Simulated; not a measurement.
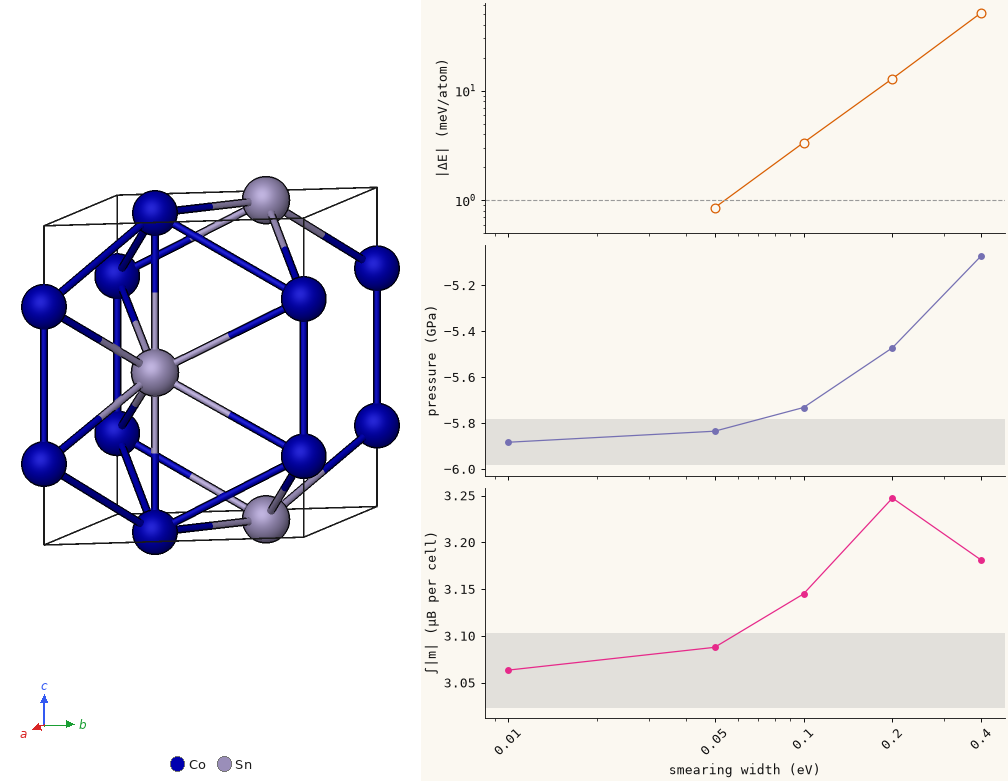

Beside the plot: the structure in its conventional cell.

One cell, run at 5 values of the smearing width.
The run: Co₃Sn₂ (P-6m2, 5 atoms in the cell), by DFT PBEsol, scalar-relativistic, plane waves, PAW; cutoff 420 eV, 6×6×4 k-mesh, collinear spins, Gaussian smearing.
ΔE is the free energy less its value at the smallest setting, 0.01 eV.
Dashed lines or grey bands mark the tolerance: 1 meV/atom, 0.1 GPa and 0.04 μB per cell.
On logarithmic panels, open markers lie below the reference value and filled ones above.

> From which setting is the free energy converged to 1 meV/atom?

The free energy is within 1 meV/atom of the smallest setting's value from 0.05 eV down. It is off by 52 meV/atom at 0.4 eV, 13 meV/atom at 0.2 eV and 3.4 meV/atom at 0.1 eV (always below it). The free energy falls with the width because it holds the −TS term of the fractional occupations.

> And the pressure, to 0.1 GPa?

The pressure is within 0.1 GPa of the smallest setting's value from 0.05 eV down. It is −5.07 GPa at 0.4 eV, −5.47 GPa at 0.2 eV, −5.73 GPa at 0.1 eV and −5.88 GPa at 0.01 eV.

> And the absolute moment ∫|m|, to 0.04 μB per cell?

The absolute moment ∫|m| is within 0.04 μB per cell of the smallest setting's value from 0.05 eV down. It is 3.18 μB per cell at 0.4 eV, 3.25 μB per cell at 0.2 eV, 3.14 μB per cell at 0.1 eV and 3.06 μB per cell at 0.01 eV.

Run times: 5 timed runs behind this (PBEsol single point; inputs of 5 atoms) needed 48 to 57 s of wall time each (median 55 s), on one thread of Intel Xeon at 2.5 GHz (Skylake/Cascade Lake). Launch command: `dft run input.yaml --threads 1 --pin off --max-ram 2560MiB --backend cpu --events-out ev --progress --plain --runs-dir out`. The hosts were shared, and the program was a development build.
